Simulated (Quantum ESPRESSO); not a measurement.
# Bands by layer and vacuum level of the (001) face of hcp Ru (4-atom slab), part 3 of 3

Aim: the bands that angle-resolved photoemission would see on the (001) face of hcp Ru (4-atom slab), and the vacuum level.

What experiments report for this system:
- Band energy, upward dispersing band B around Gamma relative to Fermi level: -6 eV (ARPES, 40 eV photons; clean single-crystal surface; 300 K; Rounded band position; surface has residual carbon contamination). “Electronic band structure of ultimately thin silicon oxide on Ru(0001)”, 2019, arxiv:1902.04514.
- Core-level shift, Ru 3d5/2 second-layer atoms (RuS2) relative to bulk: 120 meV (high-resolution XPS; clean Ru(0001) single crystal; 300 K). “Photoemission Investigation of Oxygen Intercalated Epitaxial Graphene on Ru(0001)”, 2018, arxiv:1802.00075.
- Core-level shift, Ru 3d5/2 SCLS, clean surface, second layer S2 against bulk, fit strategy (ii): 127 meV (high-resolution synchrotron XPS; clean single crystal in UHV, below 130 K). “Surface Core Level Shifts of Clean and Oxygen Covered Ru(0001)”, 2001, arxiv:cond-mat/0102350.

Quantum ESPRESSO 7.5; DFT, PBEsol, plane waves, ultrasoft GBRV pseudopotentials, scalar-relativistic.

So far, work function, upper face (eV): step 4 (planar potential and vacuum level) 5.15.

### Step 5. Bands by layer

The bands are solved at chosen points on the fixed potential, and their plane-wave coefficients give each state's share by layer.

Input file bands.in:

```
&control
  calculation = 'bands'
  prefix = 'pes'
  outdir = './tmp'
  pseudo_dir = './pp'
  verbosity = 'high'
/
&system
  ibrav = 0
  nat = 4
  ntyp = 1
  ecutwfc = 40.0
  ecutrho = 200.0
  occupations = 'smearing'
  nbnd = 40
  smearing = 'fd'
  degauss = 0.00367
/
&electrons
  conv_thr = 2.4e-08
  mixing_beta = 0.3
  electron_maxstep = 120
  mixing_mode = 'local-TF'
  diago_full_acc = .true.
/
ATOMIC_SPECIES
Ru 101.0700 ru_pbesol_v1.2.uspp.F.UPF
CELL_PARAMETERS angstrom
 2.706000040 0.000000000 0.000000000
 1.353000020 2.343463690 0.000000000
 0.000000000 0.000000000 20.421338060
ATOMIC_POSITIONS crystal
Ru 0.000000000 0.000000000 0.652552010
Ru 0.666666670 0.666666670 0.552407090
Ru 0.000000000 0.000000000 0.447592910
Ru 0.666666670 0.666666670 0.347447990
K_POINTS crystal
48
 -0.33333333 0.33333333 0.00000000 1
 -0.36666667 0.31666667 0.00000000 1
 -0.40000000 0.30000000 0.00000000 1
 -0.43333333 0.28333333 0.00000000 1
 -0.46666667 0.26666667 0.00000000 1
 0.50000000 0.25000000 0.00000000 1
 ! [... 40 more points ...]
 -0.36666667 0.26666667 0.00000000 1
 -0.35000000 0.30000000 0.00000000 1
```

Command:

```sh
$ OMP_NUM_THREADS=1 mpirun -n 4 pw.x -nk 4 -in bands.in > bands.out
```

Log:

```text
[banner, memory and clock lines left out]
Program PWSCF v.7.5 starts

          URL

     Atomic positions and unit cell read from directory:
     ./tmp/pes.save/

     Message from routine setup:
     using ibrav=0 with symmetry is DISCOURAGED, use correct ibrav instead

     G-vector sticks info

     bravais-lattice index     =            0
     lattice parameter (alat)  =       5.1136  a.u.
     unit-cell volume          =     873.9102 (a.u.)^3
     number of atoms/cell      =            4
     number of atomic types    =            1
     number of electrons       =        64.00
     number of Kohn-Sham states=           40
     kinetic-energy cutoff     =      40.0000  Ry
     charge density cutoff     =     200.0000  Ry
     Exchange-correlation= SLA  PW   PSX  PSC
                           (   1   4  10   8   0   0   0)

     celldm(1)=   5.113599  celldm(2)=   0.000000  celldm(3)=   0.000000
     celldm(4)=   0.000000  celldm(5)=   0.000000  celldm(6)=   0.000000

     crystal axes: (cart. coord. in units of alat)
               a(1) = (   1.000000   0.000000   0.000000 )
               a(2) = (   0.500000   0.866025   0.000000 )
               a(3) = (   0.000000   0.000000   7.546688 )

     reciprocal axes: (cart. coord. in units 2 pi/alat)
               b(1) = (  1.000000 -0.577351  0.000000 )
               b(2) = (  0.000000  1.154701  0.000000 )
               b(3) = (  0.000000  0.000000  0.132508 )

     PseudoPot. # 1 for Ru read from file:
     ./pp/ru_pbesol_v1.2.uspp.F.UPF
     Pseudo is Ultrasoft + core correction, Zval = 16.0
     Generated by new atomic code, or converted to UPF format
     Using radial grid of  967 points,  6 beta functions with:
                l(1) =   0
                l(2) =   0
                l(3) =   1
                l(4) =   1
                l(5) =   2
                l(6) =   2
     Q(r) pseudized with  8 coefficients,  rinner =    1.300   1.300   1.300
                                                       1.300   1.300

     atomic species   valence    mass     pseudopotential
     Ru               16.00   101.07000     Ru( 1.00)

     12 Sym. Ops., with inversion, found ( 6 have fractional translation)

                                    s                        frac. trans.

      isym =  1     identity

 cryst.   s( 1) = (     1          0          0      )
                  (     0          1          0      )
                  (     0          0          1      )

 cart.    s( 1) = (  1.0000000  0.0000000  0.0000000 )
                  (  0.0000000  1.0000000  0.0000000 )
                  (  0.0000000  0.0000000  1.0000000 )

      isym =  2     180 deg rotation - cart. axis [1,0,0]

 cryst.   s( 2) = (     1          0          0      )    f =(  0.3333333 )
                  (     1         -1          0      )       (  0.3333333 )
                  (     0          0         -1      )       (  0.0000000 )

 cart.    s( 2) = (  1.0000000  0.0000000  0.0000000 )    f =(  0.5000000 )
                  (  0.0000000 -1.0000000  0.0000000 )       (  0.2886750 )
                  (  0.0000000  0.0000000 -1.0000000 )       (  0.0000000 )

      isym =  3     120 deg rotation - cryst. axis [0,0,1]

 cryst.   s( 3) = (    -1          1          0      )
                  (    -1          0          0      )
                  (     0          0          1      )

 cart.    s( 3) = ( -0.5000000 -0.8660258  0.0000000 )
                  (  0.8660250 -0.5000000  0.0000000 )
                  (  0.0000000  0.0000000  1.0000000 )

      isym =  4     120 deg rotation - cryst. axis [0,0,-1]

 cryst.   s( 4) = (     0         -1          0      )
                  (     1         -1          0      )
                  (     0          0          1      )

 cart.    s( 4) = ( -0.5000000  0.8660258  0.0000000 )
                  ( -0.8660250 -0.5000000  0.0000000 )
                  (  0.0000000  0.0000000  1.0000000 )

      isym =  5     180 deg rotation - cryst. axis [0,1,0]

 cryst.   s( 5) = (     0         -1          0      )    f =(  0.3333333 )
                  (    -1          0          0      )       (  0.3333333 )
                  (     0          0         -1      )       (  0.0000000 )

 cart.    s( 5) = ( -0.5000000 -0.8660258  0.0000000 )    f =(  0.5000000 )
                  ( -0.8660250  0.5000000  0.0000000 )       (  0.2886750 )
                  (  0.0000000  0.0000000 -1.0000000 )       (  0.0000000 )

      isym =  6     180 deg rotation - cryst. axis [1,1,0]

 cryst.   s( 6) = (    -1          1          0      )    f =(  0.3333333 )
                  (     0          1          0      )       (  0.3333333 )
                  (     0          0         -1      )       (  0.0000000 )

 cart.    s( 6) = ( -0.5000000  0.8660258  0.0000000 )    f =(  0.5000000 )
                  (  0.8660250  0.5000000  0.0000000 )       (  0.2886750 )
                  (  0.0000000  0.0000000 -1.0000000 )       (  0.0000000 )

      isym =  7     inversion

 cryst.   s( 7) = (    -1          0          0      )    f =(  0.3333333 )
                  (     0         -1          0      )       (  0.3333333 )
                  (     0          0         -1      )       (  0.0000000 )

 cart.    s( 7) = ( -1.0000000  0.0000000  0.0000000 )    f =(  0.5000000 )
                  (  0.0000000 -1.0000000  0.0000000 )       (  0.2886750 )
                  (  0.0000000  0.0000000 -1.0000000 )       (  0.0000000 )

      isym =  8     inv. 180 deg rotation - cart. axis [1,0,0]

 cryst.   s( 8) = (    -1          0          0      )
                  (    -1          1          0      )
                  (     0          0          1      )

 cart.    s( 8) = ( -1.0000000  0.0000000  0.0000000 )
                  (  0.0000000  1.0000000  0.0000000 )
                  (  0.0000000  0.0000000  1.0000000 )

      isym =  9     inv. 120 deg rotation - cryst. axis [0,0,1]

 cryst.   s( 9) = (     1         -1          0      )    f =(  0.3333333 )
                  (     1          0          0      )       (  0.3333333 )
                  (     0          0         -1      )       (  0.0000000 )

 cart.    s( 9) = (  0.5000000  0.8660258  0.0000000 )    f =(  0.5000000 )
                  ( -0.8660250  0.5000000  0.0000000 )       (  0.2886750 )
                  (  0.0000000  0.0000000 -1.0000000 )       (  0.0000000 )

      isym = 10     inv. 120 deg rotation - cryst. axis [0,0,-1]

 cryst.   s(10) = (     0          1          0      )    f =(  0.3333333 )
                  (    -1          1          0      )       (  0.3333333 )
                  (     0          0         -1      )       (  0.0000000 )

[...]
k(   48) = (  -0.3500000   0.3000000   0.0000000), wk =   0.0416667

     Dense  grid:    41837 G-vectors     FFT dimensions: (  24,  24, 180)

     Smooth grid:    29957 G-vectors     FFT dimensions: (  24,  24, 160)

     Dynamical RAM for                 wfc:       2.28 MB

     Dynamical RAM for     wfc (w. buffer):       2.28 MB

     Dynamical RAM for           str. fact:       0.64 MB

     Dynamical RAM for           local pot:       0.00 MB

     Dynamical RAM for          nlocal pot:       4.10 MB

     Dynamical RAM for                qrad:       1.14 MB

     Dynamical RAM for          rho,v,vnew:       4.29 MB

     Dynamical RAM for           G-vectors:       2.62 MB

     Dynamical RAM for          h,s,v(r/c):       0.29 MB

     Dynamical RAM for          <psi|beta>:       0.04 MB

     Dynamical RAM for                 psi:       4.56 MB

     Dynamical RAM for                hpsi:       4.56 MB

     Dynamical RAM for                spsi:       4.56 MB

     Dynamical RAM for      wfcinit/wfcrot:       4.59 MB

     Dynamical RAM for           addusdens:      30.80 MB

     The potential is recalculated from file :
     ./tmp/pes.save/charge-density

     negative rho (up, down):  3.039E-01 0.000E+00
     Starting wfcs are   52 randomized atomic wfcs

     Band Structure Calculation
     Davidson diagonalization with overlap

     Computing kpt #:     1  of    12 on this pool

     Computing kpt #:     2  of    12 on this pool

     Computing kpt #:     3  of    12 on this pool

     Computing kpt #:     4  of    12 on this pool

     Computing kpt #:     5  of    12 on this pool

     Computing kpt #:     6  of    12 on this pool

     Computing kpt #:     7  of    12 on this pool

     Computing kpt #:     8  of    12 on this pool

     Computing kpt #:     9  of    12 on this pool

     Computing kpt #:    10  of    12 on this pool

     Computing kpt #:    11  of    12 on this pool

     Computing kpt #:    12  of    12 on this pool

     ethr =  3.75E-11,  avg # of iterations = 23.0

     End of band structure calculation

          k =-0.3333 0.5774 0.0000 (  3723 PWs)   bands (ev):

   -66.0373 -66.0373 -65.6173 -65.6173 -36.4429 -36.4429 -36.3802 -36.2113
   -36.1452 -36.1452 -35.8110 -35.7959 -35.7023 -35.7023 -35.5630 -35.5630
     1.5009   2.2964   2.2964   2.4385   2.9573   2.9573   3.0014   4.2207
     4.2207   4.6713   4.8130   4.8130   4.8687   5.8111   6.4862   7.6960
     7.6960   7.8581   8.1810   8.1810  14.4512  14.4512  14.5032  15.3734

          k =-0.3667 0.5774 0.0000 (  3727 PWs)   bands (ev):

   -66.0410 -66.0346 -65.6178 -65.6178 -36.4536 -36.4494 -36.3665 -36.2029
   -36.1541 -36.1374 -35.8125 -35.7953 -35.7065 -35.6862 -35.5698 -35.5564
     1.4956   2.1998   2.2798   2.5442   2.8073   2.9122   3.1689   4.1253
     4.2217   4.6617   4.7803   4.9015   4.9425   5.7884   6.4808   7.6607
     7.6829   7.8818   8.1486   8.2962  13.7503  14.6310  14.7735  14.9788

          k =-0.4000 0.5774 0.0000 (  3723 PWs)   bands (ev):

   -66.0460 -66.0329 -65.6191 -65.6191 -36.4708 -36.4617 -36.3438 -36.1809
   -36.1594 -36.1324 -35.8183 -35.7898 -35.6973 -35.6637 -35.5763 -35.5500
     1.4883   2.0668   2.2622   2.6514   2.6727   2.8580   3.3153   3.9930
     4.1707   4.6543   4.8229   5.0009   5.0366   5.7180   6.4601   7.5944
     7.5984   7.9328   8.2218   8.4587  13.0295  13.9212  14.7211  14.8907

          k =-0.4333 0.5774 0.0000 (  3725 PWs)   bands (ev):

   -66.0523 -66.0323 -65.6214 -65.6214 -36.4831 -36.4734 -36.3256 -36.1571
[...]
k =-0.4667 0.5774 0.0000 (  3735 PWs)   bands (ev):

[...]
k = 0.5000 0.0000 0.0000 (  3743 PWs)   bands (ev):

[...]
k = 0.4667-0.0000 0.0000 (  3735 PWs)   bands (ev):

[...]
k = 0.4333 0.0000 0.0000 (  3747 PWs)   bands (ev):

[...]
k = 0.4000-0.0000 0.0000 (  3741 PWs)   bands (ev):

[...]
k = 0.3667-0.0000 0.0000 (  3729 PWs)   bands (ev):

[...]
k = 0.3333 0.0000 0.0000 (  3717 PWs)   bands (ev):

[...]
k = 0.3000 0.0000 0.0000 (  3711 PWs)   bands (ev):

[...]
k = 0.2667-0.0000 0.0000 (  3719 PWs)   bands (ev):

[...]
k = 0.2333 0.0000 0.0000 (  3709 PWs)   bands (ev):

[...]
k = 0.2000-0.0000 0.0000 (  3707 PWs)   bands (ev):

[...]
k = 0.1667-0.0000 0.0000 (  3701 PWs)   bands (ev):

[...]
k = 0.1333 0.0000 0.0000 (  3681 PWs)   bands (ev):

[...]
k = 0.1000-0.0000 0.0000 (  3691 PWs)   bands (ev):

[...]
k = 0.0667-0.0000 0.0000 (  3719 PWs)   bands (ev):

[...]
k = 0.0333 0.0000 0.0000 (  3705 PWs)   bands (ev):

[...]
k = 0.0000 0.0000 0.0000 (  3713 PWs)   bands (ev):

[...]
k = 0.0278-0.0160 0.0000 (  3707 PWs)   bands (ev):

[...]
k = 0.0556-0.0321 0.0000 (  3695 PWs)   bands (ev):

[...]
k = 0.0833-0.0481 0.0000 (  3697 PWs)   bands (ev):

[...]
k = 0.1111-0.0642 0.0000 (  3685 PWs)   bands (ev):

[...]
k = 0.1389-0.0802 0.0000 (  3689 PWs)   bands (ev):

[...]
k = 0.1667-0.0962 0.0000 (  3705 PWs)   bands (ev):

[...]
k = 0.1944-0.1123 0.0000 (  3713 PWs)   bands (ev):

[...]
k = 0.2222-0.1283 0.0000 (  3723 PWs)   bands (ev):

[...]
k = 0.2500-0.1443 0.0000 (  3719 PWs)   bands (ev):

[...]
k = 0.2778-0.1604 0.0000 (  3737 PWs)   bands (ev):

[...]
k = 0.3056-0.1764 0.0000 (  3737 PWs)   bands (ev):

[...]
k = 0.3333-0.1925 0.0000 (  3755 PWs)   bands (ev):

[...]
k = 0.3611-0.2085 0.0000 (  3749 PWs)   bands (ev):

[...]
k = 0.3889-0.2245 0.0000 (  3753 PWs)   bands (ev):

[...]
k = 0.4167-0.2406 0.0000 (  3747 PWs)   bands (ev):

[...]
k = 0.4444-0.2566 0.0000 (  3747 PWs)   bands (ev):

[...]
k = 0.4722-0.2726 0.0000 (  3758 PWs)   bands (ev):

[...]
k = 0.5000-0.2887 0.0000 (  3762 PWs)   bands (ev):

[...]
k =-0.4833 0.3175 0.0000 (  3756 PWs)   bands (ev):

[...]
k =-0.4667 0.3464 0.0000 (  3746 PWs)   bands (ev):

[...]
k =-0.4500 0.3753 0.0000 (  3740 PWs)   bands (ev):

[...]
k =-0.4333 0.4041 0.0000 (  3742 PWs)   bands (ev):

[...]
k =-0.4167 0.4330 0.0000 (  3747 PWs)   bands (ev):

[...]
k =-0.4000 0.4619 0.0000 (  3745 PWs)   bands (ev):

[...]
k =-0.3833 0.4907 0.0000 (  3745 PWs)   bands (ev):

[...]
k =-0.3667 0.5196 0.0000 (  3729 PWs)   bands (ev):

[...]
1.4572   1.9769   2.2931   2.5217   2.6510   2.9602   3.3200   3.9935
     4.0644   4.6983   4.7168   5.1585   5.1970   5.7663   6.5149   7.6868
     7.6989   7.9183   8.1721   8.3895  13.4456  14.0950  14.3980  14.6714

          k =-0.3500 0.5485 0.0000 (  3733 PWs)   bands (ev):

   -66.0407 -66.0347 -65.6177 -65.6177 -36.4584 -36.4475 -36.3645 -36.2035
   -36.1548 -36.1363 -35.8112 -35.7985 -35.7045 -35.6866 -35.5694 -35.5570
     1.4914   2.1663   2.3113   2.5394   2.7473   2.9772   3.1582   4.1517
     4.1690   4.6899   4.7372   4.9114   4.9918   5.7947   6.4887   7.6869
     7.6885   7.8777   8.1462   8.2781  13.9606  14.2686  14.9975  15.0240

     XML data file, pseudopotentials, collected wavefunctions

                                        0.00s GPU  (     315 calls)
```

Elapsed: 19 s, on 4 MPI ranks of Intel Xeon Platinum 8488C (Sapphire Rapids), shared host; 74 s of CPU time.

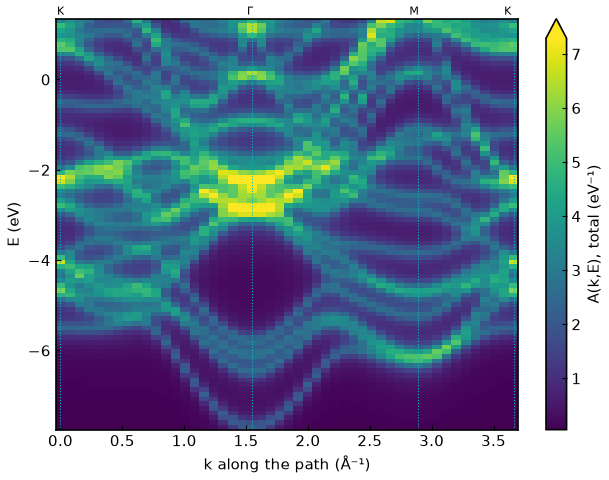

A(k,E), total over k along the path and E. Zero: Fermi level.

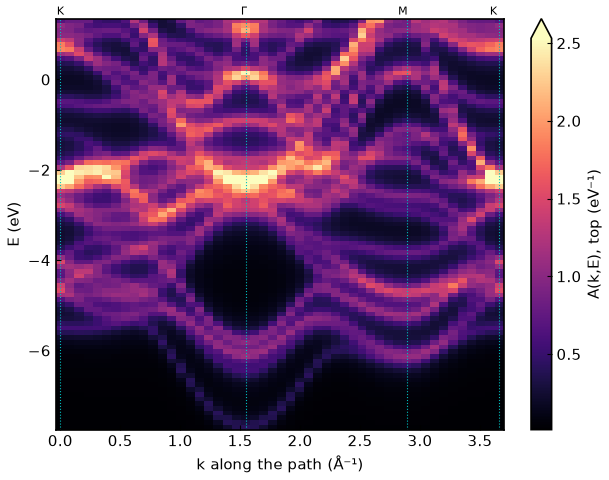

A(k,E), top over k along the path and E. Zero: Fermi level.

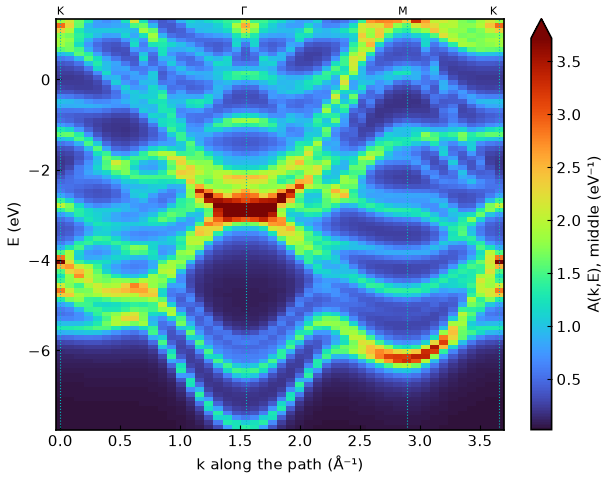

A(k,E), middle over k along the path and E. Zero: Fermi level.

Peaks of A(k,E) at the labelled points: for each region the eleven nearest the zero at most, each over 6 % of that point's highest, and the highest may be left out; weight and spread sum the levels within three half widths or 0.3 eV, so near peaks share levels. Peaks of the spectral function, the first 40 of 73 rows:

```tsv
point	weight on	E (eV)	A (1/eV)	weight near the peak	rms spread of levels (eV)
K	total	-5.5	2.427	1	0
K	total	-4.68	5.911	3	0.067
K	total	-4.04	6.748	3	0.021
K	total	-2.78	5.004	3	0.212
K	total	-2.18	7.629	4	0.073
K	total	-1.2	2.521	1	0
K	total	-0.52	2.45	1	0
K	total	0.72	5.78	3	0.076
K	total	1.16	5.049	3	0.152
K	top	-5.5	0.562	0.227	0
K	top	-4.66	1.534	0.813	0.071
K	top	-4.04	1.489	0.636	0.018
K	top	-2.78	1.488	0.998	0.224
K	top	-2.18	3.626	1.931	0.071
K	top	-1.2	0.444	0.138	0
K	top	-0.52	0.72	0.295	0
K	top	0.72	2.001	1.041	0.072
K	top	1.16	1.071	0.652	0.16
K	middle	-5.5	1.303	0.546	0
K	middle	-4.7	2.882	1.374	0.057
K	middle	-4.02	3.784	1.727	0.022
K	middle	-2.78	2.028	1.003	0.139
K	middle	-1.18	1.633	0.725	0
K	middle	-0.52	1.01	0.409	0
K	middle	0.84	1.915	2.166	0.207
K	middle	1.18	2.925	1.695	0.142
Γ	total	-6.46	2.594	2	0.186
Γ	total	-6.1	2.867	3	0.284
Γ	total	-5.8	2.675	2	0.162
Γ	total	-2.88	7.88	6	0.201
Γ	total	-2.22	9.269	7	0.231
Γ	total	-1.8	3.668	5	0.177
Γ	total	-0.92	4.675	2	0
Γ	total	0.12	6.682	3	0.011
Γ	total	1.12	6.525	4	0.088
Γ	top	-6.44	0.57	0.61	0.169
Γ	top	-6.1	1.136	1.004	0.249
Γ	top	-5.8	1.038	0.826	0.162
Γ	top	-2.82	1.406	1.135	0.203
Γ	top	-2.22	3.479	2.544	0.223
```

States with weight above 0.08 nearest the zero at K of the zone, within the window kept, -7.7 to 1.3 eV (levels that the program groups as degenerate share a row):

```tsv
E (eV)	weight, total	weight, top	weight, middle
-4.00	1.00	0.13	0.73
-2.78	2.00	0.55	0.90
-2.33	1.00	0.45	0.11
-2.19	2.00	1.00	0.01
-2.13	1.00	0.49	0.03
-1.19	1.00	0.14	0.72
-0.52	1.00	0.29	0.41
0.69	2.00	0.76	0.47
0.86	1.00	0.28	0.45
1.18	2.00	0.38	1.25
```

States with weight above 0.08 nearest the zero at Γ of the zone, within the window kept, -7.7 to 1.3 eV (levels that the program groups as degenerate share a row):

```tsv
E (eV)	weight, total	weight, top	weight, middle
-2.54	1.00	0.18	0.64
-2.46	1.00	0.41	0.17
-2.25	2.00	0.94	0.13
-2.15	2.00	0.61	0.78
-1.77	1.00	0.40	0.20
-0.91	2.00	0.60	0.80
0.11	2.00	0.70	0.60
0.13	1.00	0.46	0.09
1.05	2.00	0.72	0.57
1.23	2.00	0.53	0.94
```

States with weight above 0.08 nearest the zero at M of the zone, within the window kept, -7.7 to 1.3 eV (levels that the program groups as degenerate share a row):

```tsv
E (eV)	weight, total	weight, top	weight, middle
-4.67	1.00	0.24	0.51
-3.83	1.00	0.33	0.35
-2.92	1.00	0.21	0.57
-2.58	1.00	0.37	0.26
-1.74	1.00	0.37	0.25
-1.37	1.00	0.24	0.52
-1.08	1.00	0.35	0.30
0.15	1.00	0.36	0.28
0.17	1.00	0.37	0.26
1.08	1.00	0.35	0.30
```

### Step 6. What came out

```
work function : 5.15 eV
```

The Fermi level of the (001) face of hcp Ru (4-atom slab) lies 5.15 eV below the vacuum. No difference from the measured values is worked out, since they weren't matched one to one with these outputs. Small or evenly spaced maxima in the DOS and spectra can be ripples of the k-mesh or the slab's few quantum-well levels. The slab's own atoms span 6.2 Å, so bulk bands appear as a few quantum-well levels, and states of the two faces can mix.

[Logs are printed without paths, hosts, clocks, repeated set-up lines and the standing remarks that a program may print on its own settings, such as how far it seeks lower states.]

[Hosts, paths, dates, database ids (printed as entryN), source tags and the programs' standing remarks are cut or masked in the printed files.]

[Maps of the electrostatic potential energy from the unnamed code leave out the sawtooth potential of an applied field or a dipole correction, so their vacuum need not be flat; work functions include it.]
